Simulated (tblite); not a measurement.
# C5H4O2 (2-furaldehyde): GFN2-xTB

What is the electronic atomisation energy of C5H4O2 (2-furaldehyde) at GFN2-xTB? 

Program for the calculation: tblite 0.8.0.

10 further runs of the same task are left out: 10 set aside as unsound or not needed.

**Experimental background.**

CRC Handbook of Chemistry and Physics quotes, for the gas at 298.15 K: atomisation enthalpy 5105.82 kJ/mol.

How close the calculation comes is told below.

## 1. The molecule

C5H4O2: 11 atoms, total charge 0, spin state singlet. SMILES: `O=Cc1ccco1`. Geometry: optimised at GFN2-xTB. This is one conformer, not always the lowest.

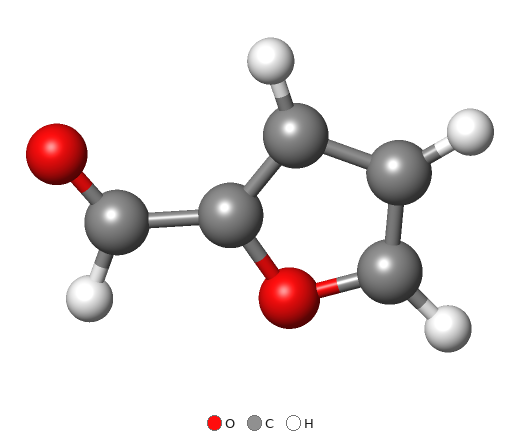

Viewed from a chosen angle; oxygen red, carbon grey, hydrogen white.

## 2. Vibrational wavenumbers at GFN2-xTB

input.xyz reads:

```xyz
11
start geometry
O      0.370894    -1.642691     2.366404
C      0.065235    -1.669963     1.199685
C      0.008175    -0.518087     0.325528
C      0.264468     0.817670     0.559055
C      0.045981     1.479323    -0.661368
C     -0.326293     0.508228    -1.550356
O     -0.352171    -0.689885    -0.970764
H     -0.205528    -2.612968     0.687431
H      0.568354     1.242515     1.493427
H      0.148391     2.526349    -0.859239
H     -0.587517     0.559490    -2.589802
```

job.py reads:

```python
"""GFN2-xTB harmonic vibrations"""
import json
import numpy as np
from tblite.interface import Calculator
from tblite.interface import symbols_to_numbers
from ase.data import atomic_masses

symbols = list(map(str, np.loadtxt("input.xyz", skiprows=2, usecols=0, dtype=str, ndmin=1)))
numbers = np.array(symbols_to_numbers(symbols))
positions = np.loadtxt("input.xyz", skiprows=2, usecols=(1, 2, 3), ndmin=2) / 0.5291772

calc = Calculator("GFN2-xTB", numbers, positions, charge=0, uhf=0)
calc.set("verbosity", 0)
calc.set("accuracy", 0.01)
result = calc.singlepoint()
h = 0.005  # bohr
n = positions.size
H, D = np.zeros((n, n)), np.zeros((n, 3))
for a in range(n):
    g, d = [], []
    for sign in (1, -1):
        x = positions.ravel().copy()
        x[a] += sign * h
        calc.update(x.reshape(-1, 3))
        y = calc.singlepoint()
        g.append(y.get('gradient').ravel())
        d.append(y.get('dipole'))
    H[a], D[a] = (g[0] - g[1]) / (2 * h), (d[0] - d[1]) / (2 * h)
mass = np.repeat(atomic_masses[numbers], 3)
H = (H + H.T) / 2 / np.sqrt(np.outer(mass, mass))
# project out translations and rotations
com = positions - atomic_masses[numbers] @ positions / atomic_masses[numbers].sum()
T = [np.tile(v, len(numbers)) for v in np.eye(3)] + [np.cross(com, v).ravel() for v in np.eye(3)]
U, sv, _ = np.linalg.svd((np.array(T) * np.sqrt(mass)).T)
Q = U[:, (sv > 1e-3 * sv.max()).sum():]
w, V = np.linalg.eigh(Q.T @ H @ Q)
freq = np.sign(w) * np.sqrt(np.abs(w)) * 5140.487
inten = (((Q @ V).T / np.sqrt(mass)) @ D) ** 2
inten = inten.sum(axis=1) * 974.88
print(f"E = {result.get('energy'):.8f} Eh, max gradient {np.abs(result.get('gradient')).max():.2e} Eh/bohr")
print("mode   frequency/cm^-1   IR/(km/mol)")
for i, (v, s) in enumerate(zip(freq, inten), 1):
    print(f"{i:4d} {v:14.2f} {s:14.3f}")
zpe = freq[freq > 0].sum() / 2 / 219474.63
print(f"imaginary modes: {(freq < -10).sum()}, zero-point energy {zpe:.6f} Eh = {zpe * 2625.4996:.4f} kJ/mol")
out = {k: np.asarray(result.get(k)).tolist() for k in ("energy", "gradient", "charges", "dipole", "orbital-energies", "orbital-occupations")}
out.update(symbols=symbols, positions=(positions * 0.529177210903).tolist(), frequencies=freq.tolist(), intensities=inten.tolist(), zpe=zpe)
json.dump(out, open("results.json", "w"))
```

Launch:

```sh
$ python job.py
```

Output:

```text
E = -20.83842436 Eh, max gradient 1.99e-05 Eh/bohr
mode   frequency/cm^-1   IR/(km/mol)
   1         146.53          7.006
   2         188.18          5.278
   3         236.26         10.866
   4         495.94          1.865
   5         585.86          4.480
   6         617.00          2.550
   7         727.57         56.893
   8         788.25         14.618
   9         834.80          8.885
  10         857.45          2.705
  11         859.79          0.078
  12         919.14          0.264
  13         955.58          3.389
  14        1037.97         27.988
  15        1107.74         23.921
  16        1126.46          9.857
  17        1223.04         39.578
  18        1235.05         27.493
  19        1357.01         13.572
  20        1393.08         66.644
  21        1432.13        121.241
  22        1544.98         53.565
  23        1735.51        432.244
  24        2780.22        104.464
  25        3162.29          0.886
  26        3187.49          5.878
  27        3197.29          3.399
imaginary modes: 0, zero-point energy 0.076849 Eh = 201.7658 kJ/mol
```

It took 0.46 s on 1 thread of Arm Neoverse V1, shared host.

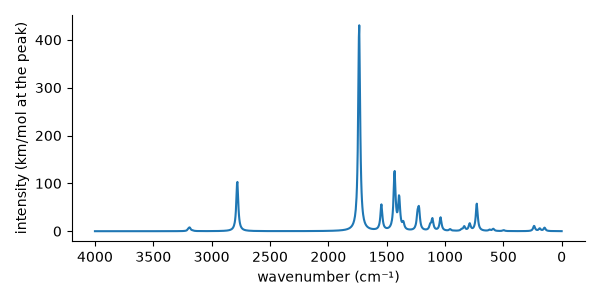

Harmonic infrared spectrum, unscaled, lines broadened by 10 cm⁻¹.

## 3. The C atom: the energy at GFN2-xTB

input.xyz reads:

```xyz
1

C      0.000000     0.000000     0.000000
```

xtb_job.py reads:

```python
# GFN2-xTB single point with ASE
import json
import numpy as np
from ase.io import read
from tblite.ase import TBLite
from ase.units import Debye

molecule = read("input.xyz")
start = molecule.get_positions()

molecule.calc = TBLite(
    method="GFN2-xTB",
    multiplicity=3,
    accuracy=0.1,
    spin_polarization=1.0,
    verbosity=0,
)
print(f"E: {molecule.get_potential_energy():.6f} eV")
print(f"Dipole: {np.linalg.norm(molecule.get_dipole_moment()) / Debye:.4f} D")
print("Charges:", np.round(molecule.get_charges(), 4))
json.dump(dict(energy=molecule.get_potential_energy(), forces=molecule.get_forces().tolist(), dipole=molecule.get_dipole_moment().tolist(), charges=molecule.get_charges().tolist(),
               symbols=molecule.get_chemical_symbols(), start=start.tolist(), final=molecule.positions.tolist()), open("results.json", "w"))
```

Run the same way, it converges to -1.83865 Eh (log not shown).

## 4. The H atom: the energy at GFN2-xTB

geom.xyz reads:

```xyz
1

H      0.000000     0.000000     0.000000
```

calc.py reads:

```python
import json
import numpy as np
from tblite.interface import Calculator
from tblite.interface import symbols_to_numbers

symbols = list(map(str, np.loadtxt("geom.xyz", skiprows=2, usecols=0, dtype=str, ndmin=1)))
numbers = np.array(symbols_to_numbers(symbols))
positions = np.loadtxt("geom.xyz", skiprows=2, usecols=(1, 2, 3), ndmin=2) / 0.5291772

tb = Calculator("GFN2-xTB", numbers, positions, charge=0, uhf=1)
tb.set("verbosity", 0)
tb.set("accuracy", 0.1)
tb.add("spin-polarization", 1.0)
result = tb.singlepoint()

print(f"Energy: {result.get('energy') * 2625.4996:.8f} kJ/mol")
eps = np.atleast_2d(result.get("orbital-energies")) * 27.211386
occ = np.atleast_2d(result.get("orbital-occupations"))
filled = occ.sum(axis=0) if eps.shape[0] == 1 else occ[0]
homo = np.nonzero(filled > 0.5)[0].max()
print(f"HOMO {eps[0, homo]:.4f} eV")
if homo + 1 < eps.shape[1]:
    print(f"LUMO {eps[0, homo + 1]:.4f} eV, gap {eps[0, homo + 1] - eps[0, homo]:.4f} eV")
mu = result.get("dipole") * 2.541746
print(f"Dipole moment: {np.linalg.norm(mu):.4f} D, components " + " ".join(f"{c:.4f}" for c in mu))
q = result.get("charges")
print("Charges:", " ".join(f"{s}{i + 1}={c:+.4f}" for i, (s, c) in enumerate(zip(symbols, q))))
out = {k: np.asarray(result.get(k)).tolist() for k in ("energy", "gradient", "charges", "dipole", "orbital-energies", "orbital-occupations")}
out.update(symbols=symbols, positions=(positions * 0.529177210903).tolist())
json.dump(out, open("results.json", "w"))
```

Run the same way, it converges to -0.42930 Eh (log not shown).

## 5. The O atom: a single-point energy at GFN2-xTB

start.xyz reads:

```xyz
1
start geometry
O      0.000000     0.000000     0.000000
```

run.py reads:

```python
import json
import numpy as np
from tblite.interface import Calculator
from tblite.interface import symbols_to_numbers

symbols = list(map(str, np.loadtxt("start.xyz", skiprows=2, usecols=0, dtype=str, ndmin=1)))
numbers = np.array(symbols_to_numbers(symbols))
positions = np.loadtxt("start.xyz", skiprows=2, usecols=(1, 2, 3), ndmin=2) / 0.5291772

calculator = Calculator("GFN2-xTB", numbers, positions, charge=0, uhf=2)
calculator.set("accuracy", 0.1)
calculator.add("spin-polarization", 1.0)
wfn = calculator.singlepoint()

print(f"Energy: {wfn.get('energy'):.8f} Eh")
eps = np.atleast_2d(wfn.get("orbital-energies")) * 27.211386
occ = np.atleast_2d(wfn.get("orbital-occupations"))
filled = occ.sum(axis=0) if eps.shape[0] == 1 else occ[0]
homo = np.nonzero(filled > 0.5)[0].max()
print(f"HOMO {eps[0, homo]:.4f} eV")
if homo + 1 < eps.shape[1]:
    print(f"LUMO {eps[0, homo + 1]:.4f} eV, gap {eps[0, homo + 1] - eps[0, homo]:.4f} eV")
mu = wfn.get("dipole") * 2.541746
print(f"|mu|: {np.linalg.norm(mu):.4f} D, components " + " ".join(f"{c:.4f}" for c in mu))
q = wfn.get("charges")
print("Charges:", " ".join(f"{s}{i + 1}={c:+.4f}" for i, (s, c) in enumerate(zip(symbols, q))))
out = {k: np.asarray(wfn.get(k)).tolist() for k in ("energy", "gradient", "charges", "dipole", "orbital-energies", "orbital-occupations")}
out.update(symbols=symbols, positions=(positions * 0.529177210903).tolist())
json.dump(out, open("results.json", "w"))
```

Run the same way, it converges to -3.82331 Eh (log not shown).

## 6. Results

At GFN2-xTB:

| quantity | value |
| --- | --- |
| molecule: total energy | -20.83842 Eh |
| molecule: dipole moment | 3.87 D |
| molecule: HOMO energy | -11.13 eV |
| molecule: LUMO energy | -8.08 eV |
| molecule: HOMO–LUMO gap | 3.05 eV |
| molecule: largest force on an atom | 0.001 eV/Å |
| molecule: lowest harmonic wavenumber | 147 cm⁻¹ |
| molecule: highest harmonic wavenumber | 3197 cm⁻¹ |
| molecule: zero-point energy | 201.8 kJ/mol |
| C atom: total energy | -1.83865 Eh |
| C atom: dipole moment | 0.00 D |
| C atom: largest force on an atom | 0.000 eV/Å |
| H atom: total energy | -0.42930 Eh |
| H atom: dipole moment | 0.00 D |
| H atom: HOMO energy (as the program lists it) | -12.66 eV |
| H atom: largest force on an atom | 0.000 eV/Å |
| O atom: total energy | -3.82331 Eh |
| O atom: dipole moment | 0.00 D |
| O atom: HOMO energy (as the program lists it) | -17.02 eV |
| O atom: largest force on an atom | 0.000 eV/Å |
| electronic atomisation energy | 62.080 eV |

Taking the molecule apart into free atoms costs 62.08 eV (1432 kcal/mol), before zero-point energy and without spin-orbit coupling. With the thermal term of GFN1-xTB and the atoms' spin-orbit lowering this is an atomisation enthalpy of 5837 kJ/mol at 298 K; the measured one is 5106 kJ/mol (CRC Handbook of Chemistry and Physics), an error of +731 kJ/mol. Tight-binding and semi-empirical models aren't fitted to free atoms, so this value can be far from the true one. All 27 modes (molecule) are real, so the shape is a minimum at this level.
